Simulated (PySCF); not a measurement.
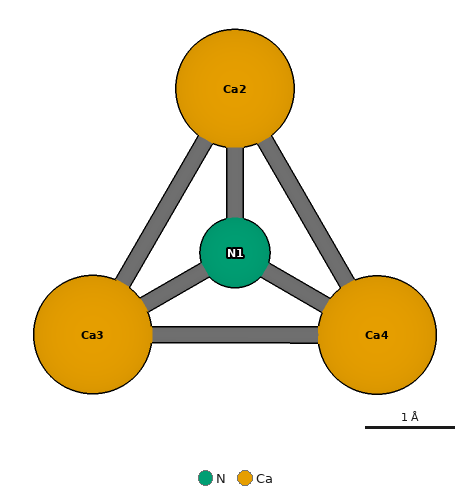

Figure 1. The structure (ball-and-stick view, seen at a tilt; atoms are numbered from 1 in the order of the input). Sticks mark near contacts. Bond lengths as drawn: Ca–Ca 3.22 Å and Ca–N 1.86 Å.

Single-point calculation, with input and output: Ca$_{3}$N

The run: single-point calculation of Ca$_{3}$N, multiplicity 4. Method and program: UKS-pw91/sbkjc, tddft (PySCF 2.14.0).

## Input file
```python
from pyscf import gto, dft, tdscf

mol = gto.M(
    atom='N 0 0 0; Ca 1.8563 0 0; Ca -0.9281 1.6076 0; Ca -0.9281 -1.6076 0',
    basis='sbkjc',
    ecp={'N': 'sbkjc', 'Ca': 'sbkjc'},
    charge=0,
    spin=3,
    symmetry=True,
    verbose=4,
)
mf = dft.UKS(mol, xc='pw91')
mf.kernel()
td = tdscf.TDDFT(mf)
td.nstates = 5
td.kernel()
td.analyze(verbose=3)
mf.dip_moment()
print('orbital energies (hartree):', [e[max(0, n-3):n+3].round(4) for e, n in zip(mf.mo_energy, mol.nelec)])
```

Run on 1 CPU thread, shared host.

Command:
```bash
OMP_NUM_THREADS=1 python input.py
```

## Log
```
PySCF version 2.14.0

[INPUT] verbose = 4
[INPUT] num. atoms = 4
[INPUT] num. electrons = 11
[INPUT] charge = 0
[INPUT] spin (= nelec alpha-beta = 2S) = 3
[INPUT] symmetry True subgroup None
[INPUT] Mole.unit = angstrom
[INPUT] Symbol           X                Y                Z      unit          X                Y                Z       unit  Magmom
[INPUT]  1 N      0.000000000000   0.000000000000   0.000000000000 AA    0.000000000000   0.000000000000   0.000000000000 Bohr   0.0
[INPUT]  2 Ca     1.856300000000   0.000000000000   0.000000000000 AA    3.507898605030   0.000000000000   0.000000000000 Bohr   0.0
[INPUT]  3 Ca    -0.928100000000   1.607600000000   0.000000000000 AA   -1.753854816209   3.037923717851   0.000000000000 Bohr   0.0
[INPUT]  4 Ca    -0.928100000000  -1.607600000000   0.000000000000 AA   -1.753854816209  -3.037923717851   0.000000000000 Bohr   0.0

nuclear repulsion = 10.5272623039829
point group symmetry = C2v
symmetry origin: [5.64097351e-05 0.00000000e+00 0.00000000e+00]
symmetry axis x: [-0. -0. -1.]
symmetry axis y: [0. 1. 0.]
symmetry axis z: [1. 0. 0.]
num. orbitals of irrep A1 = 14
num. orbitals of irrep A2 = 2
num. orbitals of irrep B1 = 6
num. orbitals of irrep B2 = 10
number of shells = 16
number of NR pGTOs = 64
number of NR cGTOs = 32
basis = sbkjc
ecp = {'N': 'sbkjc', 'Ca': 'sbkjc'}

******** <class 'pyscf.dft.uks_symm.SymAdaptedUKS'> ********
method = SymAdaptedUKS
initial guess = minao
damping factor = 0
level_shift factor = 0
DIIS = <class 'pyscf.scf.diis.CDIIS'>
diis_start_cycle = 1
diis_space = 8
diis_damp = 0
SCF conv_tol = 1e-09
SCF conv_tol_grad = None
SCF max_cycles = 50
direct_scf = True
direct_scf_tol = 1e-13
number electrons alpha = 7  beta = 4
XC library pyscf.dft.libxc version 7.0.0
    S. Lehtola, C. Steigemann, M. J.T. Oliveira, and M. A.L. Marques.,  SoftwareX 7, 1–5 (2018)
XC functionals = pw91
    J. P. Perdew. In P. Ziesche and H. Eschrig, editors, Proceedings of the 75. WE-Heraeus-Seminar and 21st Annual International Symposium on Electronic Structure of Solids, 11. Berlin, 1991. Akademie Verlag.
    J. P. Perdew, J. A. Chevary, S. H. Vosko, K. A. Jackson, M. R. Pederson, D. J. Singh, and C. Fiolhais.,  Phys. Rev. B 46, 6671 (1992)
    J. P. Perdew, J. A. Chevary, S. H. Vosko, K. A. Jackson, M. R. Pederson, D. J. Singh, and C. Fiolhais.,  Phys. Rev. B 48, 4978 (1993)
    J. P. Perdew. In P. Ziesche and H. Eschrig, editors, Proceedings of the 75. WE-Heraeus-Seminar and 21st Annual International Symposium on Electronic Structure of Solids, 11. Berlin, 1991. Akademie Verlag.
    J. P. Perdew, J. A. Chevary, S. H. Vosko, K. A. Jackson, M. R. Pederson, D. J. Singh, and C. Fiolhais.,  Phys. Rev. B 46, 6671 (1992)
    J. P. Perdew, J. A. Chevary, S. H. Vosko, K. A. Jackson, M. R. Pederson, D. J. Singh, and C. Fiolhais.,  Phys. Rev. B 48, 4978 (1993)
radial grids:
    Treutler-Ahlrichs [JCP 102, 346 (1995); DOI:10.1063/1.469408] (M4) radial grids

becke partition: Becke, JCP 88, 2547 (1988); DOI:10.1063/1.454033
pruning grids: <function nwchem_prune>
grids dens level: 3
symmetrized grids: True
atomic radii adjust function: <function treutler_atomic_radii_adjust>
small_rho_cutoff = 0
Freeze 0 electrons in irreps []
    11 free electrons in irreps A1 A2 B1 B2
Set gradient conv threshold to 3.16228e-05
tot grids = 75176
init E= -11.1049278862406
alpha HOMO (A1) = -0.0908049834019662  LUMO (B1) = -0.0578026311171439
beta  HOMO (B2) = -0.220194023166444  LUMO (A1) = -0.144951674827604

WARN: HOMO -0.0908049834019662 >= LUMO -0.144951674827604

WARN: alpha-A1 HOMO -0.0908049834019662 > system LUMO -0.144951674827604

WARN: alpha-B2 HOMO -0.0908061833117941 > system LUMO -0.144951674827604

WARN: beta-A1 LUMO -0.144951674827604 < system HOMO -0.0908049834019662

WARN: beta-B2 LUMO -0.0908061833117941 < system HOMO -0.0908049834019662

cycle= 1 E= -11.6140248245368  delta_E= -0.509  |g|= 0.195  |ddm|=  5.2
alpha HOMO (A1) = -0.054648727407185  LUMO (A2) = -0.0251706314348337
beta  HOMO (A1) = -0.0741899372588672  LUMO (B1) = -0.05060496235555
  HOMO = -0.0546487274072  LUMO = -0.0506049623556  gap/eV = 0.11004
cycle= 2 E= -7.60548100539356  delta_E= 4.01  |g|= 1.47  |ddm|= 4.75
alpha HOMO (B2) = -0.0885094683279299  LUMO (B2) = -0.0606510751414823
beta  HOMO (B2) = -0.13110011441051  LUMO (A1) = -0.105429123143245

WARN: HOMO -0.0885094683279299 >= LUMO -0.105429123143245

WARN: alpha-A1 HOMO -0.0885119560825919 > system LUMO -0.105429123143245

WARN: alpha-B2 HOMO -0.0885094683279299 > system LUMO -0.105429123143245

WARN: beta-A1 LUMO -0.105429123143245 < system HOMO -0.0885094683279299

cycle= 3 E= -11.6368313751975  delta_E= -4.03  |g|= 0.214  |ddm|= 2.42
alpha HOMO (B2) = -0.0890268554504377  LUMO (B2) = -0.0592297381631953
beta  HOMO (B2) = -0.12861056563519  LUMO (A1) = -0.106721253557994

WARN: HOMO -0.0890268554504377 >= LUMO -0.106721253557994

WARN: alpha-A1 HOMO -0.0890286501008622 > system LUMO -0.106721253557994

WARN: alpha-B2 HOMO -0.0890268554504377 > system LUMO -0.106721253557994

WARN: beta-A1 LUMO -0.106721253557994 < system HOMO -0.0890268554504377

cycle= 4 E= -11.622943710783  delta_E= 0.0139  |g|= 0.256  |ddm|= 0.235
alpha HOMO (B2) = -0.0929991931220895  LUMO (B2) = -0.0615029246093668
beta  HOMO (B2) = -0.142802294962211  LUMO (A1) = -0.108287163748499

WARN: HOMO -0.0929991931220895 >= LUMO -0.108287163748499

WARN: alpha-A1 HOMO -0.0930012416006923 > system LUMO -0.108287163748499

WARN: alpha-B2 HOMO -0.0929991931220895 > system LUMO -0.108287163748499

WARN: beta-A1 LUMO -0.108287163748499 < system HOMO -0.0929991931220895

cycle= 5 E= -11.6631757160216  delta_E= -0.0402  |g|= 0.0834  |ddm|= 0.497
alpha HOMO (B2) = -0.101557995850914  LUMO (B2) = -0.0648481584210808
beta  HOMO (B2) = -0.155525583281426  LUMO (A1) = -0.116193821708647

WARN: HOMO -0.101557995850914 >= LUMO -0.116193821708647

WARN: alpha-A1 HOMO -0.101559405053982 > system LUMO -0.116193821708647

WARN: alpha-B2 HOMO -0.101557995850914 > system LUMO -0.116193821708647

WARN: beta-A1 LUMO -0.116193821708647 < system HOMO -0.101557995850914

cycle= 6 E= -11.6689593007167  delta_E= -0.00578  |g|= 0.0128  |ddm|= 0.516
alpha HOMO (A1) = -0.102125235754844  LUMO (A1) = -0.0634842454550046
beta  HOMO (B2) = -0.151039944088108  LUMO (A1) = -0.116296124520881

WARN: HOMO -0.102125235754844 >= LUMO -0.116296124520881

WARN: alpha-A1 HOMO -0.102125235754844 > system LUMO -0.116296124520881

WARN: alpha-B2 HOMO -0.102126478100154 > system LUMO -0.116296124520881

WARN: beta-A1 LUMO -0.116296124520881 < system HOMO -0.102125235754844

cycle= 7 E= -11.6693543216573  delta_E= -0.000395  |g|= 0.00481  |ddm|= 0.212
alpha HOMO (B2) = -0.102804524174438  LUMO (B2) = -0.0640135785966125
beta  HOMO (B2) = -0.152055990395429  LUMO (A1) = -0.117179923678765

WARN: HOMO -0.102804524174438 >= LUMO -0.117179923678765

WARN: alpha-A1 HOMO -0.102809375378477 > system LUMO -0.117179923678765

WARN: alpha-B2 HOMO -0.102804524174438 > system LUMO -0.117179923678765

WARN: beta-A1 LUMO -0.117179923678765 < system HOMO -0.102804524174438

cycle= 8 E= -11.6693751232569  delta_E= -2.08e-05  |g|= 0.000207  |ddm|= 0.0316
alpha HOMO (A1) = -0.102846547292929  LUMO (A1) = -0.0640490843965306
beta  HOMO (B2) = -0.152103909097303  LUMO (A1) = -0.117256957317756

WARN: HOMO -0.102846547292929 >= LUMO -0.117256957317756

WARN: alpha-A1 HOMO -0.102846547292929 > system LUMO -0.117256957317756

WARN: alpha-B2 HOMO -0.102854103924781 > system LUMO -0.117256957317756

WARN: beta-A1 LUMO -0.117256957317756 < system HOMO -0.102846547292929

cycle= 9 E= -11.6693752454211  delta_E= -1.22e-07  |g|= 5.91e-05  |ddm|= 0.0045
alpha HOMO (B2) = -0.102839517608134  LUMO (B2) = -0.0640464315857466
beta  HOMO (B2) = -0.15208903721643  LUMO (A1) = -0.117245691015

WARN: HOMO -0.102839517608134 >= LUMO -0.117245691015

WARN: alpha-A1 HOMO -0.102850319673184 > system LUMO -0.117245691015

WARN: alpha-B2 HOMO -0.102839517608134 > system LUMO -0.117245691015

WARN: beta-A1 LUMO -0.117245691015 < system HOMO -0.102839517608134

cycle= 10 E= -11.6693752421063  delta_E= 3.31e-09  |g|= 5.85e-05  |ddm|= 0.000965
alpha HOMO (B2) = -0.102844887184264  LUMO (B2) = -0.0640414426106936
beta  HOMO (B2) = -0.152087736971474  LUMO (A1) = -0.117245123553826

WARN: HOMO -0.102844887184264 >= LUMO -0.117245123553826

WARN: alpha-A1 HOMO -0.102844982572635 > system LUMO -0.117245123553826

WARN: alpha-B2 HOMO -0.102844887184264 > system LUMO -0.117245123553826

WARN: beta-A1 LUMO -0.117245123553826 < system HOMO -0.102844887184264

cycle= 11 E= -11.6693752560514  delta_E= -1.39e-08  |g|= 2.59e-06  |ddm|= 0.000524
alpha HOMO (B2) = -0.102845006261476  LUMO (B2) = -0.0640417196422063
beta  HOMO (B2) = -0.152088263420158  LUMO (A1) = -0.117245700156187

WARN: HOMO -0.102845006261476 >= LUMO -0.117245700156187

WARN: alpha-A1 HOMO -0.102845471196798 > system LUMO -0.117245700156187

WARN: alpha-B2 HOMO -0.102845006261476 > system LUMO -0.117245700156187

WARN: beta-A1 LUMO -0.117245700156187 < system HOMO -0.102845006261476

cycle= 12 E= -11.6693752560782  delta_E= -2.69e-11  |g|= 3.38e-07  |ddm|= 4.84e-05
```

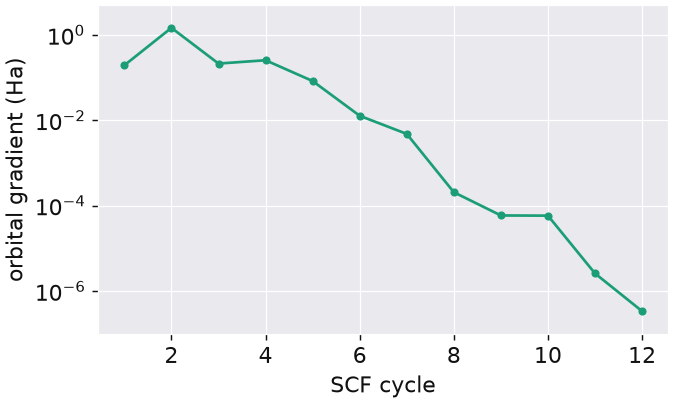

Figure 2. Convergence of the self-consistent field: orbital gradient against the SCF cycle. The residual comes down, with one marked jump up, by a factor of about 8, at step 2.

```
alpha HOMO (B2) = -0.102845020818058  LUMO (B2) = -0.0640416769871534
beta  HOMO (B2) = -0.152088350443376  LUMO (A1) = -0.117245656530152

WARN: HOMO -0.102845020818058 >= LUMO -0.117245656530152

WARN: alpha-A1 HOMO -0.102845470310922 > system LUMO -0.117245656530152

WARN: alpha-B2 HOMO -0.102845020818058 > system LUMO -0.117245656530152

WARN: beta-A1 LUMO -0.117245656530152 < system HOMO -0.102845020818058

Extra cycle  E= -11.6693752560777  delta_E= 5.29e-13  |g|= 1.21e-06  |ddm|= 3.88e-06
converged SCF energy = -11.6693752560777  <S^2> = 3.7612045  2S+1 = 4.0055983

******** <class 'pyscf.tdscf.uks.CasidaTDDFT'> for <class 'pyscf.dft.uks_symm.SymAdaptedUKS'> ********
nstates = 5
deg_eia_thresh = 1.000e-03
wfnsym = None
conv_tol = 1e-05
eigh lindep = 1e-12
eigh level_shift = 0
eigh max_cycle = 100

Excitation energies (eV)
[0.98698397 0.98899614 1.28121853 1.28125788 1.97180916]

** Excitation energies and oscillator strengths **
Excited State   1:   B2      0.98698 eV   1256.19 nm  f=0.0000
Excited State   2:   A1      0.98900 eV   1253.64 nm  f=0.0000
Excited State   3:   B2      1.28122 eV    967.71 nm  f=0.1112
Excited State   4:   A1      1.28126 eV    967.68 nm  f=0.1112
Excited State   5:  ???      1.97181 eV    628.78 nm  f=0.2197
Dipole moment(X, Y, Z, Debye): -0.00004,  0.00000, -0.00000
orbital energies (hartree): [array([-0.1481, -0.1028, -0.1028, -0.064 , -0.064 , -0.0566]), array([-0.1755, -0.1521, -0.1521, -0.1172, -0.0605, -0.0605])]
```

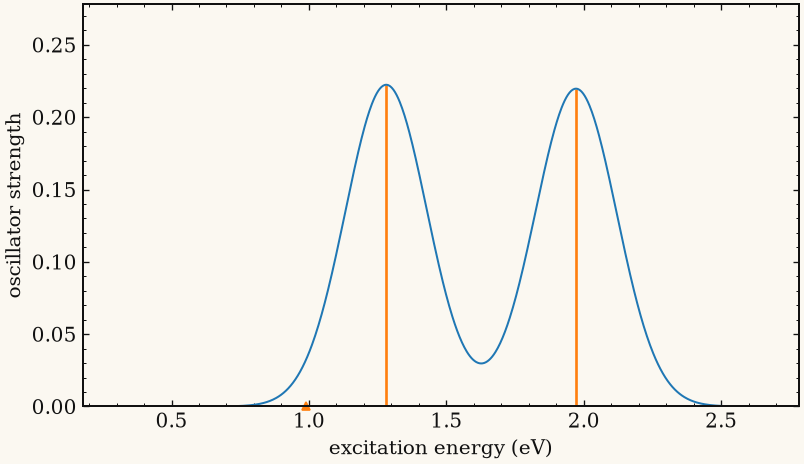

Figure 3. Computed excitations as sticks (degenerate states added up, dark ones marked on the axis), with a Gaussian envelope of 0.35 eV full width at half maximum, scaled to the tallest. Of the 5 states the lowest lies at 0.99 eV (f = 0.000); the strongest line is at 1.28 eV, or 968 nm (f = 0.222, summed over 2 states that lie within 0.004 eV).

## Key numbers

| quantity | value |
| --- | --- |
| outcome | converged |
| SCF energy | −11.669375 hartree |
| ⟨S²⟩ | 3.761 |
| dipole moment | 0.00 D |
| wall time | 28 s |

Hardware: one thread of Arm Neoverse N1. The machine was shared with other jobs.
